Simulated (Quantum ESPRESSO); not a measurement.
# BaO: infrared lines

BaO in the cubic space group Fm3̄m, with a = 5.548 Å. Zone-centre modes computed with PBE+D3(BJ) in Quantum ESPRESSO, at the computed lattice constants. Each line is drawn with a width of 4 cm⁻¹, chosen for the plot; the lines are those of transverse modes, and the longitudinal ones of polar modes lie higher.

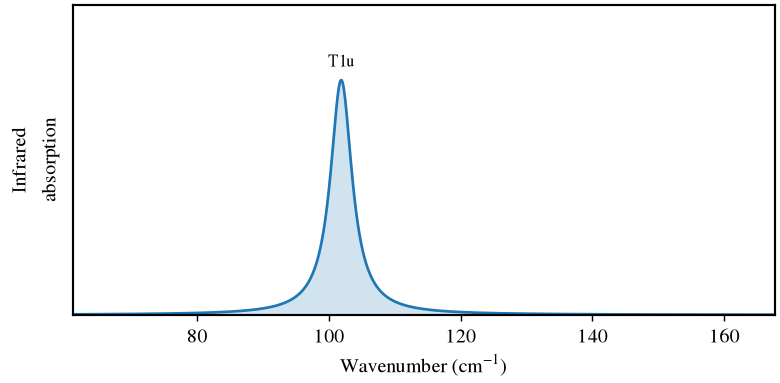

With two atoms in the primitive cell there are 3 optical modes. The two transverse ones lie at 101.9 cm⁻¹; the longitudinal one is lifted by its electric field.

Measured cost of this study's runs, whether or not they are used above (PBE+D3(BJ), BaO, 2 atoms, k-mesh 12×12×12, cutoff 45 Ry), on shared hosts:

| program | run | hardware | wall time |
| --- | --- | --- | --- |
| Quantum ESPRESSO's pw.x | SCF | 4 MPI ranks of Arm Neoverse V1 | 9.5 s |
| Quantum ESPRESSO's ph.x | phonons by linear response | 4 MPI ranks of Arm Neoverse V1 | 1.7 min |
| Quantum ESPRESSO's dynmat.x | zone-centre modes, IR and Raman | 1 thread of Arm Neoverse V1 | 0.45 s |

Each time is that of one step. Some steps read the files of earlier runs, which need not all be listed here.

[This study's Quantum ESPRESSO runs used version 7.5.]
